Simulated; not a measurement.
# C₂H₅BCl₂: one molecule under many settings, part 2 of 2

Gaussian basis; the settings change from run to run.

### Step 7. B2GP-PLYP/def2-TZVPP

Set apart from the defaults: charge +1, multiplicity 2, a grid of angular degree 23.

Contents of in.yaml:

```yaml
crystal:
  periodic: [false, false, false]
  atoms:
    - {symbol: B, position_ang: [-0.821365, 1.200021, -0.126130]}
    - {symbol: C, position_ang: [-0.005664, -0.088396, -0.446254]}
    - {symbol: C, position_ang: [0.899139, -0.764998, 0.533419]}
    - {symbol: Cl, position_ang: [-1.789721, -0.673517, -0.170036]}
    - {symbol: Cl, position_ang: [0.472192, -0.398319, -2.099154]}
    - {symbol: H, position_ang: [-0.835187, 1.569151, 1.008868]}
    - {symbol: H, position_ang: [-1.252610, 1.855089, -1.020609]}
    - {symbol: H, position_ang: [1.886860, -0.304322, 0.447232]}
    - {symbol: H, position_ang: [0.998898, -1.831473, 0.327751]}
    - {symbol: H, position_ang: [0.530459, -0.614435, 1.547913]}
basis:
  gaussian: {orbitals: def2-TZVPP, final_grid: {core_spheres: 8, valence_spheres: 7, degree: 23}}
total_charge: 1
magnetization: {spin_polarized: true, initial_magnetization: 1}
hamiltonian: {xc: {name: B2GP-PLYP}}
output: {forces: true}
```

The run is started by

```
$ dft run in.yaml --threads 4 --pin off --events-out ev --progress --plain --max-ram 10444MiB
```

The log of the run (excerpt; [...] marks lines left out):

```text
Functional definition: B2GP-PLYP
  name "B2GP-PLYP"
  cite "Karton, Tarnopolsky, Lamère, Schatz & Martin, J. Phys. Chem. A 112, 12868 (2008) doi:10.1021/jp801805p"
  cite "Becke, Phys. Rev. A 38, 3098 (1988) doi:10.1103/PhysRevA.38.3098"
  cite "Lee, Yang & Parr, Phys. Rev. B 37, 785 (1988) doi:10.1103/PhysRevB.37.785"
[...]
1455 factors; integrals over basis functions are off by at most 1.1e-3 eV
[...]
mean field -27845.53173594 eV, -1023.3044169164 hartree, gradient 7.0e-6 eV, S^2 0.766862; 6 other end points of the search recorded, 0 dependent functions left out
13 core orbitals not correlated: weight in the atoms' cores, before any rotation towards them, 1.000 or more for the frozen orbitals, at most 0.000 for the correlated occupied ones
reference -27845.53186644 eV, -1023.3044217121 hartree; 15, 14 occupied and 219, 220 virtual orbitals, 1455 factors
[...]
Atom 0 at    -0.821365     1.200021    -0.126130 Å, force    -2.250193     2.560162    -0.170275 eV/Å
Atom 1 at    -0.005664    -0.088396    -0.446254 Å, force     1.059353    -4.179083    -1.030654 eV/Å
Atom 2 at     0.899139    -0.764998     0.533419 Å, force     0.527807     0.544871     0.590011 eV/Å
Atom 3 at    -1.789721    -0.673517    -0.170036 Å, force     0.553322     0.676818    -0.345465 eV/Å
Atom 4 at     0.472192    -0.398319    -2.099154 Å, force    -0.549992     0.934781     1.086020 eV/Å
Atom 5 at    -0.835187     1.569151     1.008868 Å, force     0.610179    -0.319801    -0.152646 eV/Å
Atom 6 at    -1.252610     1.855089    -1.020609 Å, force     0.198176    -0.266385     0.232839 eV/Å
Atom 7 at     1.886860    -0.304322     0.447232 Å, force    -0.060466    -0.095874     0.060088 eV/Å
Atom 8 at     0.998898    -1.831473     0.327751 Å, force    -0.135233     0.157140    -0.097092 eV/Å
Atom 9 at     0.530459    -0.614435     1.547913 Å, force     0.047046    -0.012628    -0.172826 eV/Å
Dipole moment:     0.290678     0.001594     0.149714 e Å
```

Wall time 34 s (4 threads of Arm Neoverse V1, shared host); peak memory 1.2 GiB.

Largest force 4.433 eV/Å, ⟨S²⟩ 0.767.

### Step 8. B2GP-PLYP/STO-3G

This run has the search for lower states set to light.

Changes to in.yaml since step 7:

```diff
@@ -14,6 +14,4 @@
 basis:
-  gaussian: {orbitals: def2-TZVPP, final_grid: {core_spheres: 8, valence_spheres: 7, degree: 23}}
-total_charge: 1
-magnetization: {spin_polarized: true, initial_magnetization: 1}
+  gaussian: {orbitals: STO-3G}
 hamiltonian: {xc: {name: B2GP-PLYP}}
-output: {forces: true}
+scf: {lower_state_search: light}
```

The command is unchanged.

The log of the run (excerpt; [...] marks lines left out):

```text
Functional definition: B2GP-PLYP
  name "B2GP-PLYP"
  cite "Karton, Tarnopolsky, Lamère, Schatz & Martin, J. Phys. Chem. A 112, 12868 (2008) doi:10.1021/jp801805p"
  cite "Becke, Phys. Rev. A 38, 3098 (1988) doi:10.1103/PhysRevA.38.3098"
  cite "Lee, Yang & Parr, Phys. Rev. B 37, 785 (1988) doi:10.1103/PhysRevB.37.785"
[...]
475 factors; integrals over basis functions are off by at most 6.8e-5 eV
[...]
mean field -27550.39817417 eV, -1012.4584585702 hartree, gradient 3.0e-6 eV, S^2 0.000000; 0 other end points of the search recorded, 0 dependent functions left out
13 core orbitals not correlated: weight in the atoms' cores, before any rotation towards them, 1.000 or more for the frozen orbitals, at most 0.000 for the correlated occupied ones
reference -27550.39826645 eV, -1012.4584619614 hartree; 15, 15 occupied and 10, 10 virtual orbitals, 475 factors
second order -5.25367077 eV of doubles, -0.00000000 eV of singles
Total energy: -27552.28958793 eV, -1012.5279667437 hartree
```

Run time: 0.65 s. Hardware: 4 threads of Arm Neoverse V1, shared host.

### Step 9. RPBE/aug-cc-pVDZ

Options: density fitting with def2-universal-jkfit, a grid of angular degree 47, finite nuclei, D3(BJ) with three-body dispersion.

Changes to in.yaml since step 8:

```diff
@@ -14,4 +14,4 @@
 basis:
-  gaussian: {orbitals: STO-3G}
-hamiltonian: {xc: {name: B2GP-PLYP}}
-scf: {lower_state_search: light}
+  gaussian: {orbitals: aug-cc-pVDZ, fitting: {mean_field: def2-universal-jkfit}, final_grid: {core_spheres: 20, valence_spheres: 16, degree: 47}, nuclear_model: gaussian}
+hamiltonian: {xc: {name: RPBE}, dispersion: d3bjatm}
+output: {forces: true}
```

The command is unchanged.

The log of the run (excerpt; [...] marks lines left out):

```text
Functional definition: RPBE
  name "RPBE"
  cite "Hammer, Hansen & Nørskov, Phys. Rev. B 59, 7413 (1999) doi:10.1103/PhysRevB.59.7413"
  cite "Perdew, Burke & Ernzerhof, Phys. Rev. Lett. 77, 3865 (1996) doi:10.1103/PhysRevLett.77.3865"
[...]
571 factors; integrals over basis functions are off by at most 2.5e-1 eV
[...]
mean field -27875.13461257 eV, -1024.3923025672 hartree, gradient 6.2e-5 eV, S^2 0.000000; 0 other end points of the search recorded, 0 dependent functions left out
[...]
reference -27875.13469564 eV, -1024.3923056198 hartree; 28, 28 occupied and 140, 140 virtual orbitals, 571 factors
Total energy: -27876.48596113 eV, -1024.4419637106 hartree
Atom 0 at    -0.821365     1.200021    -0.126130 Å, force     0.032703     0.125320    -0.034813 eV/Å
Atom 1 at    -0.005664    -0.088396    -0.446254 Å, force     0.272990     0.273851     0.263814 eV/Å
Atom 2 at     0.899139    -0.764998     0.533419 Å, force    -0.002389    -0.072964     0.038220 eV/Å
Atom 3 at    -1.789721    -0.673517    -0.170036 Å, force    -0.593017    -0.329481     0.072857 eV/Å
Atom 4 at     0.472192    -0.398319    -2.099154 Å, force     0.168357    -0.124589    -0.648096 eV/Å
Atom 5 at    -0.835187     1.569151     1.008868 Å, force     0.004290     0.093512     0.342562 eV/Å
Atom 6 at    -1.252610     1.855089    -1.020609 Å, force    -0.131267     0.186190    -0.267952 eV/Å
Atom 7 at     1.886860    -0.304322     0.447232 Å, force     0.378208     0.192775    -0.052585 eV/Å
Atom 8 at     0.998898    -1.831473     0.327751 Å, force     0.035932    -0.420312    -0.094564 eV/Å
Atom 9 at     0.530459    -0.614435     1.547913 Å, force    -0.165808     0.075698     0.380558 eV/Å
Dipole moment:     0.227171    -0.183037     0.233461 e Å
```

Wall time 3.2 s (4 threads of Arm Neoverse V1, shared host).

Largest force 0.682 eV/Å, dipole 1.79 D.

### Step 10. PBE0/def2-SVPD

Options: D3(BJ) dispersion.

Changes to in.yaml since step 9:

```diff
@@ -14,4 +14,4 @@
 basis:
-  gaussian: {orbitals: aug-cc-pVDZ, fitting: {mean_field: def2-universal-jkfit}, final_grid: {core_spheres: 20, valence_spheres: 16, degree: 47}, nuclear_model: gaussian}
-hamiltonian: {xc: {name: RPBE}, dispersion: d3bjatm}
+  gaussian: {orbitals: def2-SVPD}
+hamiltonian: {xc: {name: PBE0}, dispersion: d3bj}
 output: {forces: true}
```

Same command.

The log of the run (excerpt; [...] marks lines left out):

```text
Functional definition: PBE0
  name "PBE0"
  cite "Adamo & Barone, J. Chem. Phys. 110, 6158 (1999) doi:10.1063/1.478522"
  cite "Perdew, Burke & Ernzerhof, Phys. Rev. Lett. 77, 3865 (1996) doi:10.1103/PhysRevLett.77.3865"
  parent pbe
[...]
1488 factors; integrals over basis functions are off by at most 1.0e-3 eV
[...]
mean field -27855.42983711 eV, -1023.6681654253 hartree, gradient 4.8e-5 eV, S^2 0.000000; 0 other end points of the search recorded, 0 dependent functions left out
[...]
reference -27855.42987552 eV, -1023.6681668369 hartree; 28, 28 occupied and 126, 126 virtual orbitals, 1488 factors
Total energy: -27855.65956630 eV, -1023.6766078174 hartree
Atom 0 at    -0.821365     1.200021    -0.126130 Å, force     0.058107     0.014920    -0.015877 eV/Å
Atom 1 at    -0.005664    -0.088396    -0.446254 Å, force     0.112380    -0.043490     0.105775 eV/Å
Atom 2 at     0.899139    -0.764998     0.533419 Å, force    -0.072410     0.079305    -0.071133 eV/Å
Atom 3 at    -1.789721    -0.673517    -0.170036 Å, force    -0.186788    -0.137707     0.007869 eV/Å
Atom 4 at     0.472192    -0.398319    -2.099154 Å, force     0.036902    -0.020149    -0.218427 eV/Å
Atom 5 at    -0.835187     1.569151     1.008868 Å, force    -0.000378     0.073865     0.231396 eV/Å
Atom 6 at    -1.252610     1.855089    -1.020609 Å, force    -0.084772     0.137241    -0.192113 eV/Å
Atom 7 at     1.886860    -0.304322     0.447232 Å, force     0.204356     0.097623    -0.016180 eV/Å
Atom 8 at     0.998898    -1.831473     0.327751 Å, force     0.015548    -0.237274    -0.053729 eV/Å
Atom 9 at     0.530459    -0.614435     1.547913 Å, force    -0.082945     0.035666     0.222418 eV/Å
Dipole moment:     0.238656    -0.167045     0.249565 e Å
```

Wall time 2.7 s (4 threads of Arm Neoverse V1, shared host); peak memory 0.42 GiB.

Largest force 0.251 eV/Å, dipole 1.84 D.

### Step 11. All runs side by side

```
               level  charge  multiplicity  geometry  functions  energy (eV)    time
     RPA/aug-cc-pVTZ       1             2   relaxed        353   -27844.863    58 s
PBE-QIDH/def2-mTZVPP       0             1    shaken        136   -27855.442     6 s
    BHLYP/def2-TZVPP       1             2    scaled        247   -27865.631    16 s
   LC-wPBE/def2-TZVP       0             1   relaxed        197   -27869.653   2.7 s
        wB97X/6-31G*      -1             2   relaxed         93   -27873.663   7.5 s
B2GP-PLYP/def2-TZVPP       1             2   relaxed        247   -27854.888    34 s
    B2GP-PLYP/STO-3G       0             1   relaxed         38   -27552.290  0.65 s
    RPBE/aug-cc-pVDZ       0             1   relaxed        168   -27876.486   3.2 s
      PBE0/def2-SVPD       0             1   relaxed        154   -27855.660   2.7 s
```

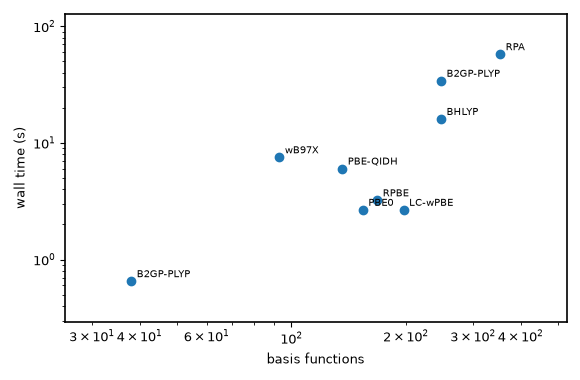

Wall time against the number of basis functions (shared host).

### Step 12. Summary of results

What follows sums up all 2 parts.

```
                                         quantity                     value
                                             runs                         9
                                         quickest  B2GP-PLYP/STO-3G, 0.65 s
                                          slowest     RPA/aug-cc-pVTZ, 58 s
spread of total energies, same state and geometry                  324.2 eV
                  dipole, same state and geometry            1.79 to 1.84 D
```

In words: RPA/aug-cc-pVTZ took 88 times as long as B2GP-PLYP/STO-3G. The jobs differ in tasks and options as well as level. Total energies at one charge and spin differ by 324 eV between levels, so only differences within one level mean anything. At the PBE0-D4/def2-TZVP geometry and in the same state, the sound runs without point charges leave forces up to 0.68 eV/Å (RPBE/aug-cc-pVDZ), against 19.0 eV/Å where the atoms were moved. At that geometry and state the dipole changes by 3 % between the lowest and highest value.
